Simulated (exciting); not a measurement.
**Electron–core-hole interaction in the Ca K spectrum of CaTiO3 (perovskite at 1598 K)**

Wanted: the near-edge spectrum and the bound core excitons at the Ca K edge of CaTiO3 (perovskite at 1598 K).

Program: exciting sodium. Level of theory: X-ray absorption, core-level Bethe-Salpeter equation, exchange and statically screened direct term, Tamm-Dancoff, all-electron LAPW+lo LDA. Results are calculated unless marked as measured.

## 1. Set-up

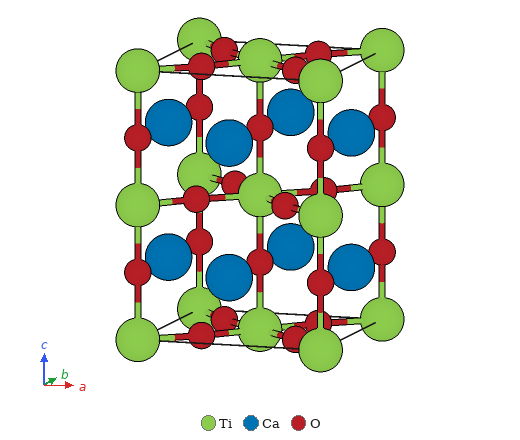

The starting structure, seen from a free direction (titanium green, calcium blue, oxygen red). This picture shows the conventional cell, with its axes. Some periodic images of atoms are drawn too.

Coordinates:

```
Ti Ca O
1.0
    -2.74920    2.74920    3.89140
     2.74920   -2.74920    3.89140
     2.74920    2.74920   -3.89140
Ti Ca O
2 2 6
Cartesian
  0.0000 0.0000 3.8914
  0.0000 0.0000 0.0000
  2.7492 0.0000 1.9457
  0.0000 2.7492 1.9457
  1.2558 1.4934 3.8914
  1.4934 -1.2558 3.8914
  1.4934 1.2558 0.0000
  1.2558 4.0050 0.0000
  0.0000 0.0000 5.8371
  0.0000 0.0000 1.9457
```

Differences between curves are given as r.m.s. difference over r.m.s. height.

## 2. The self-consistent potential

The species files are the program's own, with muffin-tin radii set in the input.

input.xml reads:

```
<input>
  <title>CaTiO3</title>
  <structure speciespath="." autormt="false" epslat="1.0e-5">
    <crystal>
      <basevect>-5.1952350609 5.1952350609 7.3536802400</basevect>
      <basevect>5.1952350609 -5.1952350609 7.3536802400</basevect>
      <basevect>5.1952350609 5.1952350609 -7.3536802400</basevect>
    </crystal>
    <species speciesfile="Ti.xml" rmt="2.068">
      <atom coord="0.5000000000 0.5000000000 0.0000000000"/>
      <atom coord="0.0000000000 0.0000000000 0.0000000000"/>
    </species>
    <species speciesfile="Ca.xml" rmt="2.274">
      <atom coord="0.2500000000 0.7500000000 0.5000000000"/>
      <atom coord="0.7500000000 0.2500000000 0.5000000000"/>
    </species>
    <species speciesfile="O.xml" rmt="1.499">
      <atom coord="0.7716000000 0.7284000000 0.5000000000"/>
      <atom coord="0.2716000000 0.7716000000 0.0432000000"/>
      <atom coord="0.2284000000 0.2716000000 0.5000000000"/>
      <atom coord="0.7284000000 0.2284000000 0.9568000000"/>
      <atom coord="0.7500000000 0.7500000000 0.0000000000"/>
      <atom coord="0.2500000000 0.2500000000 0.0000000000"/>
    </species>
  </structure>
  <groundstate do="fromscratch" xctype="LDA_PW" ngridk="3 3 4" rgkmax="6.5" gmaxvr="14" nempty="8" swidth="0.001" maxscl="100" epsengy="1e-5"/>
</input>
```

Started as:

```bash
$ OMP_NUM_THREADS=1 mpirun -n 2 exciting
```

What it wrote:

```text
EXCITING SODIUM started
********************************************************************************
* Ground-state run starting from atomic densities                              *
********************************************************************************
+ Starting initialization                                                      +
 Lattice vectors (cartesian) :
     -5.1952350609      5.1952350609      7.3536802400
      5.1952350609     -5.1952350609      7.3536802400
      5.1952350609      5.1952350609     -7.3536802400
 Reciprocal lattice vectors (cartesian) :
      0.0000000000      0.6047065468      0.4272136605
      0.6047065468      0.0000000000      0.4272136605
      0.6047065468      0.6047065468     -0.0000000000
 Unit cell volume                           :     793.9170653274
 Brillouin zone volume                      :       0.3124384451
 Species :    1 (Ti)
     parameters loaded from                 :    Ti.xml
     name                                   :    titanium
     nuclear charge                         :     -22.00000000
     electronic charge                      :      22.00000000
     atomic mass                            :   87256.20311000
     muffin-tin radius                      :       2.06800000
     # of radial points in muffin-tin       :     350
     atomic positions (lattice) :
       1 :   0.00000000  0.00000000  0.00000000
       2 :   0.50000000  0.50000000  0.00000000
 Species :    2 (Ca)
     parameters loaded from                 :    Ca.xml
     name                                   :    calcium
     nuclear charge                         :     -20.00000000
     electronic charge                      :      20.00000000
     atomic mass                            :   73057.72470000
     muffin-tin radius                      :       2.27400000
     # of radial points in muffin-tin       :     350
     atomic positions (lattice) :
       1 :   0.75000000  0.25000000  0.50000000
       2 :   0.25000000  0.75000000  0.50000000
 Species :    3 (O)
     parameters loaded from                 :    O.xml
     name                                   :    oxygen
     nuclear charge                         :      -8.00000000
     electronic charge                      :       8.00000000
     atomic mass                            :   29165.12203000
     muffin-tin radius                      :       1.49900000
     # of radial points in muffin-tin       :     250
     atomic positions (lattice) :
       1 :   0.27160000  0.22840000  0.50000000
       2 :   0.77160000  0.27160000  0.04320000
       3 :   0.72840000  0.77160000  0.50000000
       4 :   0.22840000  0.72840000  0.95680000
       5 :   0.25000000  0.25000000  0.00000000
       6 :   0.75000000  0.75000000  0.00000000
 Total number of atoms per unit cell        :      10
 Spin treatment                             :    spin-unpolarised
 Number of Bravais lattice symmetries       :      16
 Number of crystal symmetries               :      16
 k-point grid                               :       3    3    4
 Total number of k-points                   :      14
 k-point set is reduced with crystal symmetries
 R^MT_min * |G+k|_max (rgkmax)              :       6.50000000
 Species with R^MT_min                      :       3 (O)
 Maximum |G+k| for APW functions            :       4.33622415
 Maximum |G| for potential and density      :      14.00000000
 G-vector grid sizes                        :      48    48    48
 Total number of G-vectors                  :   36685
 Maximum angular momentum used for
     APW functions                          :       8
     computing H and O matrix elements      :       8
     potential and density                  :       8
     inner part of muffin-tin               :       2
 Total nuclear charge                       :    -132.00000000
 Total electronic charge                    :     132.00000000
 Total core charge                          :      52.00000000
 Total valence charge                       :      80.00000000
 Number of empty states                     :       8
 Total number of valence states             :      49
 Maximum Hamiltonian size                   :    1179
 Maximum number of plane-waves              :    1113
 Total number of local-orbitals             :      66
 Exchange-correlation type                  :       3
     Perdew-Wang, Phys. Rev. B 45, 13244 (1992)
 Smearing scheme                            :    Gaussian
 Smearing width                             :       0.00100000
 Using multisecant Broyden potential mixing
+ Ending initialization                                                        +
********************************************************************************
* Groundstate module started                                                   *
********************************************************************************
 Output level for this task is set to normal
+ Self-consistent loop started                                                 +
 Density and potential initialised from atomic data
+ SCF iteration number :    1                                                  +
 Total energy                               :     -3508.52675213
 _______________________________________________________________
 Fermi energy                               :         0.19021036
 Kinetic energy                             :      3538.86770789
 Coulomb energy                             :     -6848.02782134
 Exchange energy                            :      -189.10174442
 Correlation energy                         :       -10.26489425
 DOS at Fermi energy (states/Ha/cell)       :         0.00000000
 Electron charges :
     core                                   :        52.00000000
     core leakage                           :         0.00000263
     valence                                :        80.00000000
     interstitial                           :        14.21035947
     charge in muffin-tin spheres :
                  atom     1    Ti          :        18.88967129
                  atom     2    Ti          :        18.88967129
                  atom     3    Ca          :        17.79254389
                  atom     4    Ca          :        17.79254389
                  atom     5     O          :         7.40437151
                  atom     6     O          :         7.40437151
                  atom     7     O          :         7.40437151
                  atom     8     O          :         7.40437151
                  atom     9     O          :         7.40386207
                  atom    10     O          :         7.40386207
     total charge in muffin-tins            :       117.78964053
     total charge                           :       132.00000000
 Estimated fundamental gap                  :         0.20965019
        valence-band maximum at    1      0.0000  0.0000  0.0000
     conduction-band minimum at    1      0.0000  0.0000  0.0000
[... further iterations ...]
| Convergence targets achieved. Performing final SCF iteration                 +
 Total energy                               :     -3511.16921880
 _______________________________________________________________
 Fermi energy                               :         0.22557525
 Kinetic energy                             :      3533.19191678
 Coulomb energy                             :     -6846.14207942
 Exchange energy                            :      -188.00414212
 Correlation energy                         :       -10.21491404
 DOS at Fermi energy (states/Ha/cell)       :         0.00000000
 Electron charges :
     core                                   :        52.00000000
     core leakage                           :         0.00000268
     valence                                :        80.00000000
     interstitial                           :        15.80480714
     charge in muffin-tin spheres :
                  atom     1    Ti          :        19.65950398
                  atom     2    Ti          :        19.65950398
                  atom     3    Ca          :        17.94176646
                  atom     4    Ca          :        17.94176646
                  atom     5     O          :         6.83176885
                  atom     6     O          :         6.83176885
                  atom     7     O          :         6.83176885
                  atom     8     O          :         6.83176885
                  atom     9     O          :         6.83278829
                  atom    10     O          :         6.83278829
     total charge in muffin-tins            :       116.19519286
     total charge                           :       132.00000000
 Estimated fundamental gap                  :         0.06814739
        valence-band maximum at    1      0.0000  0.0000  0.0000
     conduction-band minimum at    1      0.0000  0.0000  0.0000
+ Self-consistent loop stopped                                                 +
 STATE.OUT is written
********************************************************************************
* Groundstate module stopped                                                   *
********************************************************************************
 Total time spent (seconds)                 :       269.95
- CAUTION! Warnings have been written in file WARNING.OUT !                    -
| EXCITING SODIUM stopped                                                      =
```

Wall time 4.5 min (2 MPI ranks of Intel Xeon Platinum 8488C (Sapphire Rapids), shared host).

The warnings file holds hints only, no warning.

The mesh shows a gap of 1.85 eV. Core levels (Dirac, from the valence top):

```
atom  level  energy (eV)
  Ti  1s1/2      -4848.7
  Ti  2s1/2       -529.5
  Ti  2p1/2       -441.8
  Ti  2p3/2       -436.0
  Ca  1s1/2      -3929.5
  Ca  2s1/2       -404.9
  Ca  2p1/2       -328.8
  Ca  2p3/2       -325.1
   O  1s1/2       -500.3
```

## 3. A richer basis for the empty states

Each species file gets more local orbitals, built from u and its energy derivative at 0.15 Ha and u at 0.9 Ha.

input.xml is that of step 2.

SPECIES.xml, added lines reads:

```
<lo l="L">  <!-- L = 0, 1, 2 -->
  <wf matchingOrder="0" trialEnergy="0.1500" searchE="false"/>
  <wf matchingOrder="1" trialEnergy="0.1500" searchE="false"/>
  <wf matchingOrder="0" trialEnergy="0.9000" searchE="false"/>
</lo>
```

Started as:

```bash
$ OMP_NUM_THREADS=1 mpirun -n 2 exciting
```

What it wrote:

```text
EXCITING SODIUM started
********************************************************************************
* Ground-state run starting from atomic densities                              *
********************************************************************************
+ Starting initialization                                                      +
[... lattice and species ...]
 Spin treatment                             :    spin-unpolarised
 Number of Bravais lattice symmetries       :      16
[...]
+ Self-consistent loop stopped                                                 +
 STATE.OUT is written
********************************************************************************
* Groundstate module stopped                                                   *
********************************************************************************
 Total time spent (seconds)                 :       265.33
- CAUTION! Warnings have been written in file WARNING.OUT !                    -
| EXCITING SODIUM stopped                                                      =
[key lines of the parts left out:]
Total energy                               :     -3511.17244873
Fermi energy                               :         0.22598782
```

Run time: 4.5 min. Hardware: 2 MPI ranks.

Against the first ground state the total energy moves by -9 meV an atom and the gap by 0.00 eV.

(Part 1 of 3 ends here.)

[Banner, clock and machine lines of the logs are left out without a mark of their own.]

[Logs are printed without paths, hosts, clocks, repeated set-up lines and the standing remarks that a program may print on its own settings, such as how far it seeks lower states.]

[Hosts, paths, dates, database ids (printed as entryN), source tags and the programs' standing remarks are cut or masked in the printed files.]
